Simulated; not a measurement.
## Run report: HBr, geometry relaxation

- system: HBr
- method: RKS PBE0-D4/def2-TZVP

Figures and captions count atoms from 1; the log counts them from 0 in places.

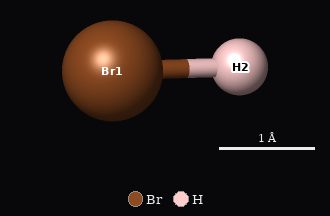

*The structure as given in the input (ball-and-stick view, seen at a tilt; atoms are numbered from 1 in the order of the input).*

Bond lengths as drawn: Br–H 1.42 Å.

Input file:
```yaml
crystal:
  periodic: [false, false, false]
  atoms:
    - {symbol: Br, position_ang: [0.016456, 0.675998, -2.994429]}
    - {symbol: H, position_ang: [-0.309653, 0.637556, -1.610152]}
basis:
  gaussian: {orbitals: def2-TZVP}
hamiltonian: {xc: pbe0, dispersion: d4}
relax: {f_tol: 0.005, max_steps: 200}
```

Hardware: 4 threads of Arm Neoverse V1, 23 GiB of memory available, shared host.

Command:
```bash
dft run in.yaml --threads 4 --pin off --events-out ev --progress --plain --max-ram 9574MiB
```

The program's output:
```
Functional definition: PBE0
  name "PBE0"
  cite "Adamo & Barone, J. Chem. Phys. 110, 6158 (1999) doi:10.1063/1.478522"
  cite "Perdew, Burke & Ernzerhof, Phys. Rev. Lett. 77, 3865 (1996) doi:10.1103/PhysRevLett.77.3865"
  parent pbe
  parameter a = 0.25
  parameter kappa = 0.804
  parameter beta = 0.06672455060314922
  exchange = (1 - a)*pbe_x(kappa = kappa, mu = beta*pi^2/3) + a*exact_x
  correlation = pbe_c(beta = beta)
457 factors; their error is unknown
mean field evaluation 1: about -70054.0303 eV, gradient 6.5e0 eV
mean field evaluation 2: about -70054.0963 eV, gradient 3.5e0 eV
mean field evaluation 4: about -70054.1323 eV, gradient 7.0e-2 eV
mean field evaluation 8: about -70054.5727 eV, gradient 7.6e-3 eV
mean field -70054.57272190 eV, -2574.4580628348 hartree, gradient 2.1e-5 eV, S^2 0.000000; 0 other end points of the search recorded, 0 dependent functions left out
the calculation of the forces begins
reference -70054.57273917 eV, -2574.4580634698 hartree; 18, 18 occupied and 36, 36 virtual orbitals, 457 factors
relax step   1: F+E_penalty+E_count = -70054.57824193 eV  Δ(F+E_penalty+E_count) = +0.000e0 eV  max|allowed force component| = 5.400e-2 eV/Å  Δτ_max = 0.0000 Å  (24 SCF iters, accepted)
these checks for a lower state are left out or cut short: starts, cluster_reference, orbital_swaps, neighbouring_geometries, increment
457 factors; their error is unknown
mean field evaluation 16: about -70054.1322 eV, gradient 1.2e-4 eV
mean field -70054.57278010 eV, -2574.4580649737 hartree, gradient 9.2e-6 eV, S^2 0.000000; 0 other end points of the search recorded, 0 dependent functions left out
the calculation of the forces begins
reference -70054.57279738 eV, -2574.4580656086 hartree; 18, 18 occupied and 36, 36 virtual orbitals, 457 factors
relax step   2: F+E_penalty+E_count = -70054.57829955 eV  Δ(F+E_penalty+E_count) = -5.762e-5 eV  max|allowed force component| = 9.753e-3 eV/Å  Δτ_max = 0.0009 Å  (29 SCF iters, accepted)
these checks for a lower state are left out or cut short: starts, cluster_reference, orbital_swaps, neighbouring_geometries, increment
457 factors; their error is unknown
mean field -70054.57278216 eV, -2574.4580650494 hartree, gradient 9.1e-6 eV, S^2 0.000000; 0 other end points of the search recorded, 0 dependent functions left out
the calculation of the forces begins
reference -70054.57279944 eV, -2574.4580656843 hartree; 18, 18 occupied and 36, 36 virtual orbitals, 457 factors
relax step   3: F+E_penalty+E_count = -70054.57830148 eV  Δ(F+E_penalty+E_count) = -1.931e-6 eV  max|allowed force component| = 1.837e-5 eV/Å  Δτ_max = 0.0002 Å  (29 SCF iters, accepted)
457 factors; their error is unknown
mean field evaluation 32: about -70054.1322 eV, gradient 1.2e-4 eV
```

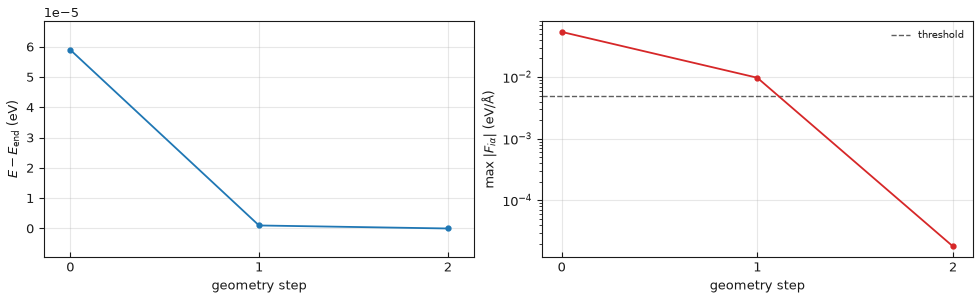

*Progress of the relaxation, step by step (the first geometry is step 0 here and step 1 in the log).*

The energy falls by next to nothing (0.0 eV) in 2 geometry steps. Largest force component: 0.054 eV/Å at the start, under 0.0001 eV/Å at the end. No atom moves by more than 0.005 Å after the best rigid fit.

```
mean field -70054.57278216 eV, -2574.4580650494 hartree, gradient 9.1e-6 eV, S^2 0.000000; 1 other end points of the search recorded, 0 dependent functions left out
the calculation of the forces begins
reference -70054.57279944 eV, -2574.4580656843 hartree; 18, 18 occupied and 36, 36 virtual orbitals, 457 factors
Total energy: -70054.57831875 eV, -2574.4582685156 hartree
Atom 0 at     0.016210     0.675969    -2.993386 Å, force     0.000004     0.000001    -0.000018 eV/Å
Atom 1 at    -0.309407     0.637585    -1.611195 Å, force    -0.000004    -0.000001     0.000018 eV/Å
Dipole moment:    -0.045463    -0.005359     0.192984 e Å
```

Trajectory as extended XYZ (Å, eV, eV/Å), 3 frames, from step=1 to step=3:
```
2
Properties=species:S:1:pos:R:3:forces:R:3 step=1 energy=-70054.57824
Br    0.0165    0.6760   -2.9944   -0.0127  -0.0015   0.0540
H    -0.3097    0.6376   -1.6102    0.0127   0.0015  -0.0540
2
Properties=species:S:1:pos:R:3:forces:R:3 step=2 energy=-70054.57830
Br    0.0163    0.6760   -2.9936   -0.0023  -0.0003   0.0098
H    -0.3095    0.6376   -1.6110    0.0023   0.0003  -0.0098
2
Properties=species:S:1:pos:R:3:forces:R:3 step=3 energy=-70054.57830
Br    0.0162    0.6760   -2.9934    0.0000   0.0000   0.0000
H    -0.3094    0.6376   -1.6112    0.0000   0.0000   0.0000
```

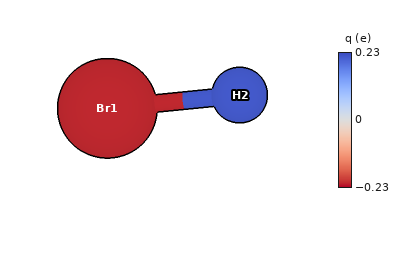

*Mulliken charges, as the colour of each atom (ball-and-stick view, seen at a tilt; atoms are numbered from 1 in the order of the input).*

By element: Br −0.22 and H +0.22 e.

Results in brief:

```tsv
quantity	value
outcome	converged
total energy	−70054.5783 eV
mean-field energy	−70054.5728 eV
dispersion energy	−0.0055 eV
SCF solution under orbital rotations	stable
largest force (length of the vector) at the end	under 0.001 eV/Å
dipole moment	0.95 D
wall time	0.95 s (CPU time 2.9 s)
peak memory	0.43 GiB
```
